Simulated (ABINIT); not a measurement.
# The band structure of Mg₂Si

Mg₂Si, cubic, space group Fm3̄m (No. 225); a = 6.350 Å. These bands were taken from a PBEsol calculation by ABINIT (a plane-wave cutoff of 1034 eV). Dots are the computed points. Zero is the top of the valence band.

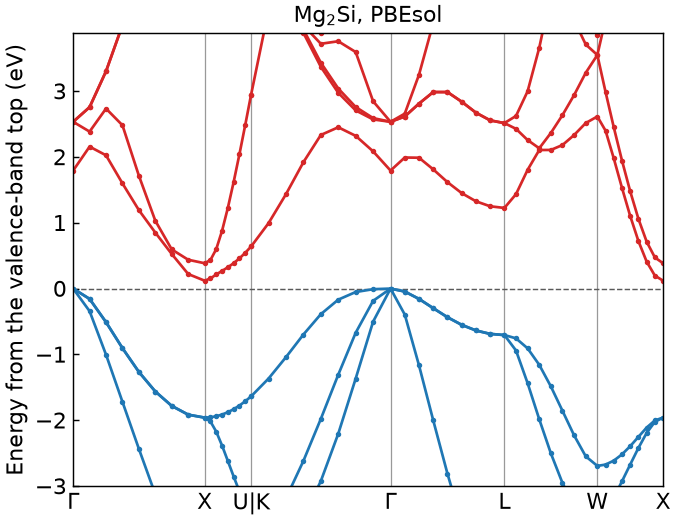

Along this path the valence-band top lies at Γ and the conduction-band bottom at X. The gap between them is 0.12 eV and indirect; the smallest vertical gap is 1.79 eV, at Γ. PBEsol as a rule gives too small a gap, so the measured one is probably larger.

```
point  highest filled (eV)  lowest empty (eV)  difference (eV)
    Γ                 0.00               1.79             1.79
    X                −1.96               0.12             2.08
    U                −1.64               0.64             2.28
    K                −1.64               0.64             2.28
    L                −0.71               1.23             1.93
    W                −2.69               2.61             5.31
```

Wall times in the study that this comes from, which may hold more runs than are used here (ABINIT, PBEsol, Mg2Si, 3 atoms, cutoff 38 Ha), all on 4 MPI ranks of Arm Neoverse V2, shared host:

| run | k-mesh | wall time |
| --- | --- | --- |
| SCF | 6×6×6 | 9.3 s |
| bands | – | 14 s |

Each time is that of one step. Some steps read the files of earlier runs, which need not all be listed here.
